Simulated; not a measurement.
# Angle-resolved view of the (100) face of fcc Ag (8-atom slab)

Aim: the bands that angle-resolved photoemission would see on the (100) face of fcc Ag (8-atom slab), and the vacuum level. Spin–orbit coupling is left out of the bands unless a step names it.

What experiments report for this system:
- Work function, bare Ag(001) substrate: 4.36 eV (photoemission secondary electron cut-off; sputtered and annealed single crystal in UHV). “Tunable Energy Level Alignment in the Multilayers of Carboxylic Acids on Silver”, 2022, arxiv:2204.02141.
- Work function, clean Ag(100): 4.64 eV (photoelectric measurement; bulk Ag crystal face, literature value; Literature value quoted for comparison with 3D Ag islands). Quoted in “Spatial inhomogeneity and temporal dynamics of a 2D electron gas in interaction with a 2D adatom gas”, 2017, pmc:5587567.
- Work function, clean Ag(100) surface: 4.38 eV (synchrotron photoelectron spectroscopy, secondary electron cut-off; sputtered and annealed single crystal in UHV). “Robust Dipolar Layers between Organic Semiconductors and Silver for Energy-Level Alignment”, 2023, arxiv:2312.08233.

Program: an electronic-structure code. Level of theory: DFT, PBEsol, plane-wave PAW, default files, scalar-relativistic. Results are calculated unless marked as measured.

## 1. Starting point

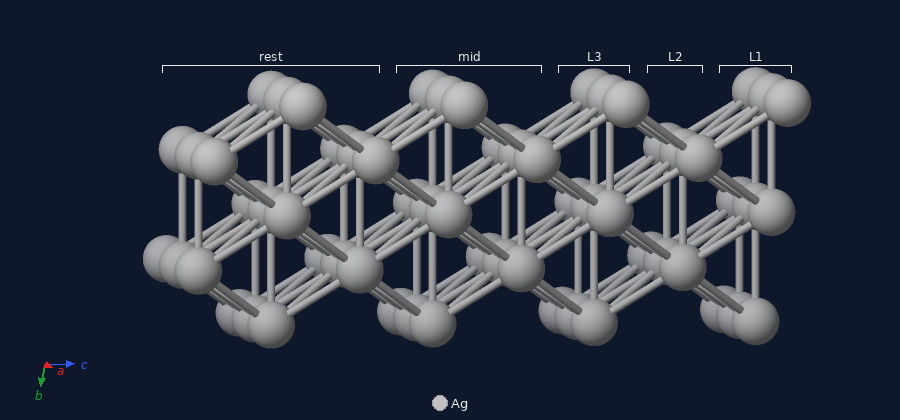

The starting structure, seen from the side, with the c axis across the page (silver light grey). 2×2×1 cells are drawn. Some periodic images of atoms are drawn too.

The cell holds 8 atoms: 8 Ag. Cell: a = 2.889 Å, b = 4.085 Å, c = 27.299 Å, α = 90.0°, β = 90.0°, γ = 135.0°. It derives from Ag. How the cell was made: stoichiometric; both faces alike. Regions: L1, 1 atom (1 Ag); L2, 1 atom (1 Ag); L3, 1 atom (1 Ag); mid, 2 atoms (2 Ag); rest, 3 atoms (3 Ag). Vacuum lies along c.

## 2. Relaxing the atoms

The cut or typed positions aren't at rest, and spectra shift with geometry, so the relaxation comes first. 2 atoms are held to stand for the bulk.

File input.yaml:

```yaml
crystal:
  lattice:
    - [2.8888847545, 0.0, 0.0]
    - [-2.8888847545, 2.8888847545, 0.0]
    - [0.0, 0.0, 27.29925]
  atoms:
    - { symbol: Ag, position: [1.0, 1.0, 0.761898221] }
    - { symbol: Ag, position: [1.0, 0.5, 0.687070158] }
    - { symbol: Ag, position: [1.0, 1.0, 0.612242095] }
    - { symbol: Ag, position: [1.0, 0.5, 0.537414032] }
    - { symbol: Ag, position: [1.0, 1.0, 0.462585968] }
    - { symbol: Ag, position: [1.0, 0.5, 0.387757905] }
    - { symbol: Ag, position: [1.0, 1.0, 0.312929842] }
    - { symbol: Ag, position: [1.0, 0.5, 0.238101779] }
kpoints:
  mp_grid: { grid: [14, 14, 1] }
scf:
  occupations: { method: fermi_dirac, width: 0.05 }
  n_extra_bands: 8
hamiltonian:
  xc: pbesol
  pseudopotentials: { kind: paw }
output:
  forces: true
  write_potential: true
  volumetric_format: []
relax:
  f_tol: 0.03
  max_steps: 45
  constraints: [{ sites: [3, 4] }]
```

Command:

```bash
dft run input.yaml --threads 4 --pin off --max-ram 12288MiB --backend cpu --events-out ev --progress --plain --runs-dir out
```

Numbers of over 12 decimals in the logs are rounded to 6 here.

The program printed:

```text
scf.n_extra_bands = 8 over 76 filled bands (N_el = 152.0): the run solves 84 bands
Engine: dft, aarch64-unknown-linux-gnu
Pseudopotentials: kind: paw
Pseudopotential: Ag, paw, valence charge 19, recommended cutoff 420 eV (normal), Ag.paw
Functional definition: PBEsol
  exchange = pbesol_x
  correlation = pbesol_c
Crystal: 8 atoms, lattice volume = 227.830 Å³
Basis set: ecut = 420 eV, 4423 PW (Γ), exchange–correlation on 40×60×384 points (8 copies of the dense FFT grid, shifted against one another)
Bands: 84, of which v1, the nominal top of the filled ones, is band 76 counted from 1 (75 counted from 0)
Symmetry: 16 space group operations
Space group: P4/nmm (ITA 129), of the structure as read, at distance tolerance 6.1e-5 Å
k-points: 36 of 196
Non-local potential: Ag, projectors of the file, l = 0: 3, l = 1: 2, l = 2: 2, l = 3: 1
PAW form: soft (Blöchl's): semilocal exchange-correlation on the pseudo side does not see the compensation charge
PAW frozen core: Ag, regenerated for the run's functional, and the local potential with it (the file was generated under x = pbe(κ = 0.804, μ = 0.219515), c = pbe(β = 0.066725))
PAW one-centre angular grid: Ag, 590 points (default); XC on 64 Gauss nodes
Initial density: superposition of atomic densities (neutral atoms: chi_scale 0, normalization atom), corrected by the library's trained network
Initial wavefunctions: pseudopotential atomic-orbital guess
Functional: x = pbesol(κ = 0.804, μ = 0.123457), c = pbesol(β = 0.046)
SCF iter   1: F=—  HF=-60176.820548 eV  |F-HF|=—  |Δ(HF+E_count)|=         —  Δρ=7.73e-3  dr2=1.99e-1  ethr=1.77e-3  ⟨swp⟩=6.2  Hψ=11216  notcnv=0  defer=6
preconditioner: auto → LDOS  [metal: Δε(μ)=0.096 eV  Ē_g=7.491 eV  σ=0.050 eV  W_gap=0.44  n_scr=66 (ndim 8)  ℏωp=23.1 eV  f_vac=0.374  D(μ)=2.13/eV (n_scr^D=10)  β→1.0]
SCF iter   2: F=—  HF=-60176.863516 eV  |F-HF|=—  |Δ(HF+E_count)|=   4.30e-2  Δρ=1.20e-2  dr2=2.63e-1  ethr=1.31e-4  ⟨swp⟩=2.6  Hψ=6826  notcnv=0  defer=52
SCF iter   3: F=—  HF=-60176.784357 eV  |F-HF|=—  |Δ(HF+E_count)|=   7.92e-2  Δρ=1.45e-3  dr2=4.06e-3  ethr=1.31e-4  ⟨swp⟩=2.0  Hψ=5551  notcnv=0  defer=52
SCF iter   4: F=—  HF=-60176.783062 eV  |F-HF|=—  |Δ(HF+E_count)|=   1.29e-3  Δρ=2.02e-4  dr2=8.96e-5  ethr=2.67e-6  ⟨swp⟩=3.1  Hψ=6395  notcnv=0  defer=52
iter 5 did not close the SCF: its close was put off for the readings that it lacked (scf_convergence_deferred on its scf_iter line)
SCF iter   5: F=-60176.783040 eV  HF=-60176.783043 eV  |F-HF|=2.18e-6  |Δ(HF+E_count)|=   1.92e-5  Δρ=5.08e-5  dr2=4.55e-6  ethr=5.89e-8  ⟨swp⟩=2.4  Hψ=5336  notcnv=0  defer=52
SCF iter   6: F=-60176.783043 eV  HF=-60176.783043 eV  |F-HF|=3.80e-8  |Δ(HF+E_count)|=   1.08e-8  Δρ=1.65e-5  dr2=3.26e-7  ethr=2.99e-9  ⟨swp⟩=9.1  Hψ=24606  notcnv=0
SCF 1 converged in 6 iterations: F = -60176.783043 eV  dr2 = 3.26e-7
  greatest PAW one-centre occupation: 1.001 electrons in one spin orbital (limit 2), on the Ag atom at site 5 (counted from 0), in its partial waves of l = 0
relax step   1: F+E_penalty+E_count = -60176.78304254 eV  Δ(F+E_penalty+E_count) = +0.000e0 eV  max|allowed force component| = 2.637e-1 eV/Å  Δτ_max = 0.0000 Å  (6 SCF iters, dr2 threshold 2.25e-5 eV, accepted)
Initial density: handed on by an earlier stage of this run
Initial wavefunctions: those handed on with the density
iter 1 solved again at ethr=5.80e-5 eV; its pass at ethr=3.10e-3 eV (dr2=8.82e-2 eV) is discarded
SCF iter   1: F=—  HF=-60176.849654 eV  |F-HF|=—  |Δ(HF+E_count)|=         —  Δρ=6.46e-3  dr2=9.60e-2  ethr=5.80e-5  ⟨swp⟩=2.0  Hψ=12526  notcnv=0  defer=53
preconditioner: auto → LDOS  [metal: Δε(μ)=0.045 eV  Ē_g=7.665 eV  σ=0.050 eV  W_gap=0.22  n_scr=66 (ndim 8)  ℏωp=23.1 eV  f_vac=0.387  D(μ)=2.20/eV (n_scr^D=10)  β→1.0]
SCF iter   2: F=—  HF=-60176.851449 eV  |F-HF|=—  |Δ(HF+E_count)|=   1.80e-3  Δρ=7.13e-3  dr2=1.54e-1  ethr=5.80e-5  ⟨swp⟩=2.1  Hψ=5722  notcnv=0  defer=53
SCF iter   3: F=—  HF=-60176.815789 eV  |F-HF|=—  |Δ(HF+E_count)|=   3.57e-2  Δρ=1.31e-3  dr2=7.12e-3  ethr=5.80e-5  ⟨swp⟩=2.1  Hψ=5965  notcnv=0  defer=57
SCF iter   4: F=—  HF=-60176.815199 eV  |F-HF|=—  |Δ(HF+E_count)|=   5.90e-4  Δρ=6.86e-4  dr2=1.18e-3  ethr=4.69e-6  ⟨swp⟩=2.2  Hψ=5844  notcnv=0  defer=55
SCF iter   5: F=—  HF=-60176.814971 eV  |F-HF|=—  |Δ(HF+E_count)|=   2.29e-4  Δρ=1.62e-4  dr2=9.84e-5  ethr=7.76e-7  ⟨swp⟩=2.0  Hψ=4364  notcnv=0  defer=55
SCF iter   6: F=—  HF=-60176.814954 eV  |F-HF|=—  |Δ(HF+E_count)|=   1.66e-5  Δρ=4.83e-5  dr2=7.18e-6  ethr=6.47e-8  ⟨swp⟩=2.0  Hψ=4805  notcnv=0  defer=55
SCF iter   7: F=-60176.814953 eV  HF=-60176.814953 eV  |F-HF|=1.92e-8  |Δ(HF+E_count)|=   6.48e-7  Δρ=9.40e-6  dr2=2.48e-7  ethr=2.86e-9  ⟨swp⟩=11.0  Hψ=23843  notcnv=0
SCF 2 converged in 7 iterations: F = -60176.814953 eV  dr2 = 2.48e-7
relax step   2: F+E_penalty+E_count = -60176.81495328 eV  Δ(F+E_penalty+E_count) = -3.191e-2 eV  max|allowed force component| = 9.185e-2 eV/Å  Δτ_max = 0.1916 Å  (7 SCF iters, dr2 threshold 4.35e-6 eV, accepted)
SCF iter   1: F=—  HF=-60176.817800 eV  |F-HF|=—  |Δ(HF+E_count)|=         —  Δρ=7.82e-4  dr2=1.32e-3  ethr=1.11e-5  ⟨swp⟩=3.5  Hψ=6842  notcnv=0  defer=55
preconditioner: auto → LDOS  [metal: Δε(μ)=0.030 eV  Ē_g=7.666 eV  σ=0.050 eV  W_gap=0.15  n_scr=66 (ndim 8)  ℏωp=23.1 eV  f_vac=0.386  D(μ)=2.19/eV (n_scr^D=10)  β→1.0]
SCF iter   2: F=—  HF=-60176.817853 eV  |F-HF|=—  |Δ(HF+E_count)|=   5.32e-5  Δρ=8.16e-4  dr2=2.19e-3  ethr=8.71e-7  ⟨swp⟩=2.7  Hψ=6640  notcnv=0  defer=55
SCF iter   3: F=—  HF=-60176.817395 eV  |F-HF|=—  |Δ(HF+E_count)|=   4.58e-4  Δρ=2.28e-4  dr2=1.48e-4  ethr=8.71e-7  ⟨swp⟩=2.0  Hψ=5546  notcnv=0  defer=55
SCF iter   4: F=—  HF=-60176.817379 eV  |F-HF|=—  |Δ(HF+E_count)|=   1.57e-5  Δρ=1.27e-4  dr2=3.13e-5  ethr=9.76e-8  ⟨swp⟩=2.4  Hψ=5589  notcnv=0  defer=55
SCF iter   5: F=—  HF=-60176.817376 eV  |F-HF|=—  |Δ(HF+E_count)|=   2.98e-6  Δρ=3.27e-5  dr2=2.50e-6  ethr=2.06e-8  ⟨swp⟩=2.0  Hψ=4453  notcnv=0  defer=55
SCF iter   6: F=—  HF=-60176.817375 eV  |F-HF|=—  |Δ(HF+E_count)|=   6.70e-7  Δρ=1.14e-5  dr2=2.66e-7  ethr=1.65e-9  ⟨swp⟩=2.0  Hψ=5434  notcnv=0  defer=55
SCF iter   7: F=-60176.817375 eV  HF=-60176.817375 eV  |F-HF|=1.18e-8  |Δ(HF+E_count)|=   7.28e-8  Δρ=2.62e-6  dr2=1.59e-8  ethr=6.58e-11  ⟨swp⟩=9.9  Hψ=21172  notcnv=0
SCF 3 converged in 7 iterations: F = -60176.817375 eV  dr2 = 1.59e-8
relax step   3: F+E_penalty+E_count = -60176.81737511 eV  Δ(F+E_penalty+E_count) = -2.422e-3 eV  max|allowed force component| = 4.553e-3 eV/Å  Δτ_max = 0.0279 Å  (7 SCF iters, accepted)
NSCF: frozen V_eff on 36 k-points
the search or the solves at the SCF's close seem to have found levels that the self-consistency loop had missed (the run counts 1). By its estimate they hold under 1e-12 electrons; where the run keeps them, the occupations were computed again with them
WARN: The output density's exchange-correlation potential varies sharply where the density is thin. Do not read a vacuum level from v_tot or v_xc, or from such a field of the output density. On a cell that repeats whose density bears no net charge and no dipole along the vacuum's axis use v_es (v_loc + v_h of the components); under efield.dipole_correction with no amplitude use v_es + v_field, which holds any externa [...]
SCF converged after 7 iterations
Free energy (F): -60176.817375 eV
Harris-Foulkes:  -60176.817375 eV  (|F-HF|=1.18e-8)
Internal energy: -60176.799762 eV  (E = F + TS)
E sigma→0 (E₀):  -60176.808569 eV
Entropy (-TS):   -0.017613 eV (-2.202 meV/atom)
Fermi energy:    8.549566 eV
--- Per-component energies (eV) ---
  E_band       = -3198.045278
  E_kinetic    = 4218.656408
  E_local      = -215009.580147  (includes V_loc(G=0)·N_el)
  E_nonlocal   = 661.206242
  E_hartree    = 106047.988537
  E_xc         = -1467.926140
  E_vxc        = -1872.816371  (∫ρ·V_xc dr)
  E_paw        = -30677.487048  (= ΣΔE_a)
  E_vpaw       = -3291.512291  (= ΣTr[D̂ρ^β])
  E_aug_tail   = 0.002381  (compensation charges beyond the density's cutoff)
  E_ewald      = 76047.758092
  E_core_change = 2.581912  (= ΣΔE_core)
  E_smearing   = -0.017613  (= −TS)
  E_closure    = -0.000000  (closes the sum)
  Σ components = -60176.817375   (vs F -60176.817375, Δ=0.00e0)
--- Forces (eV/Å), atoms counted from 1 ---
  atom   1  Ag    -0.00000000    -0.00000000    -0.00390845
  atom   2  Ag    -0.00000000    -0.00000000     0.00382775
  atom   3  Ag    -0.00000000    -0.00000000     0.00455303
  atom   4  Ag    -0.00000000    -0.00000000    -0.14649912
  atom   5  Ag    -0.00000000    -0.00000000     0.14649912
  atom   6  Ag    -0.00000000    -0.00000000    -0.00455303
  atom   7  Ag    -0.00000000    -0.00000000    -0.00382775
  atom   8  Ag    -0.00000000    -0.00000000     0.00390845
  max |Σ_I F_I| component: 3.04e-17 eV/Å
--- Band table (eV; the first three rows and the last of 36) ---
  k-point 0: bands = [... 72 lower, 5.6502, 5.6585, 5.6585, 5.8307, 5.8307, 6.6267, 8.0943, 9.4452, ... 4 higher]
  k-point 1: bands = [... 72 lower, 5.5972, 5.6051, 5.7188, 5.7526, 5.8277, 6.8733, 8.3049, 9.6457, ... 4 higher]
  k-point 2: bands = [... 72 lower, 5.5302, 5.6497, 5.7641, 5.7949, 6.1498, 7.3883, 8.8226, 10.1780, ... 4 higher]
  k-point 35: bands = [... 72 lower, 10.3053, 10.3053, 11.1172, 11.1172, 12.3056, 12.3056, 13.6321, 13.6321, ... 4 higher]
--- Relaxed structure (3 steps of the walk, 3 accepted, 0 SCFs on fresh bases) ---
  F+E_penalty+E_count = -60176.81737511 eV   max|allowed force component| = 4.553e-3 eV/Å
  atoms:
    - { symbol: Ag, position: [1.0, 1.0, 0.755901] }
    - { symbol: Ag, position: [1.0, 0.5, 0.684027] }
    - { symbol: Ag, position: [1.0, 1.0, 0.610541] }
    - { symbol: Ag, position: [1.0, 0.5, 0.537414] }
    - { symbol: Ag, position: [1.0, 1.0, 0.462586] }
    - { symbol: Ag, position: [1.0, 0.5, 0.389459] }
    - { symbol: Ag, position: [1.0, 1.0, 0.315973] }
    - { symbol: Ag, position: [1.0, 0.5, 0.244099] }
```

Run time: 28 s. Hardware: 4 threads of Arm Neoverse V1, shared host; peak memory 1 GiB; 1.8 min of CPU time.

Relaxation path:

```
step  energy less that of the first step (eV)  largest force component (eV/Å)
   1                                   0.0000                          0.2637
   2                                  -0.0319                          0.0919
   3                                  -0.0343                          0.0046
```

Forces are held to the 16 operations that the run works with; a distortion that breaks them can't arise in this run.

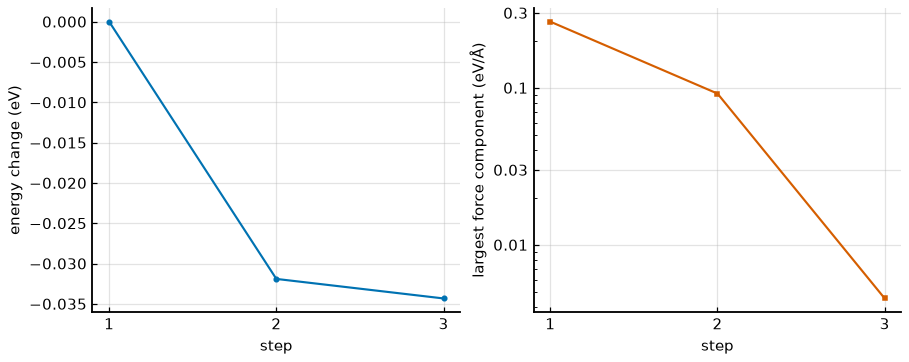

Energy and largest force along the relaxation.

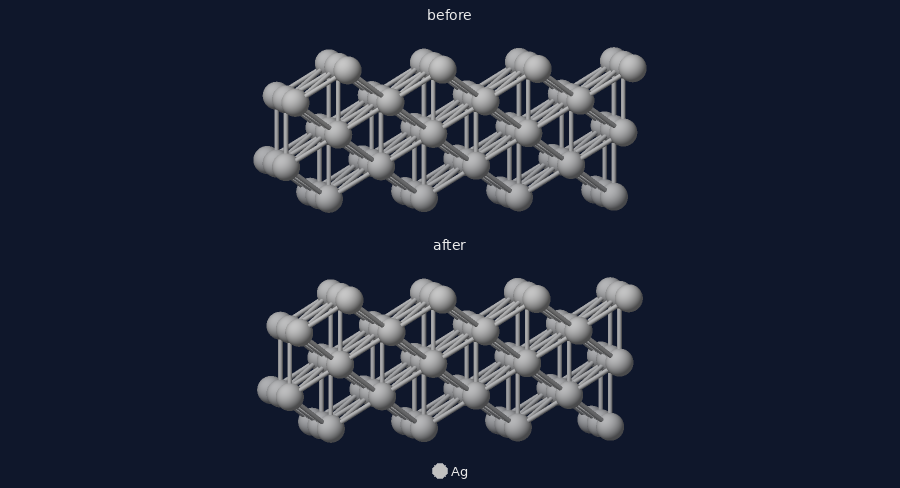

The structure before and after the relaxation, drawn at the same scale.

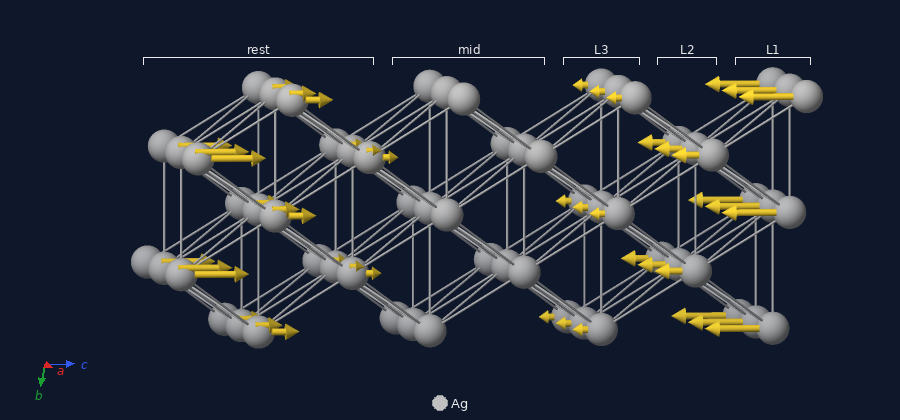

Displacements in the relaxation, exaggerated; the longest in the cell stands for 0.16 Å. 2×2×1 cells are drawn. Some periodic images of atoms are drawn too.

The atoms that moved most (Å):

```
atom     dx     dy      dz  length
 Ag8  0.000  0.000   0.164   0.164
 Ag1  0.000  0.000  -0.164   0.164
 Ag7  0.000  0.000   0.083   0.083
 Ag2  0.000  0.000  -0.083   0.083
 Ag6  0.000  0.000   0.046   0.046
 Ag3  0.000  0.000  -0.046   0.046
```

Numbers from this step:

- free energy: -60176.8174 eV
- energy at zero smearing: -60176.8086 eV
- smearing term TS: 0.01761 eV
- Fermi energy: 8.550 eV
- symmetry operations: 16
- work function, upper face: 4.381 eV
- work function, lower face: 4.381 eV

The relaxation ends 4.3 meV an atom lower, with a largest force component of 0.0046 eV/Å on the free atoms.

(Continued in part 2 of 3.)

[Logs are printed without paths, hosts, clocks, repeated set-up lines and the standing remarks that a program may print on its own settings, such as how far it seeks lower states.]

[Hosts, paths, dates, database ids (printed as entryN), source tags and the programs' standing remarks are cut or masked in the printed files.]

[Maps of the electrostatic potential energy from the program leave out the sawtooth potential of an applied field or a dipole correction, so their vacuum need not be flat; work functions include it.]
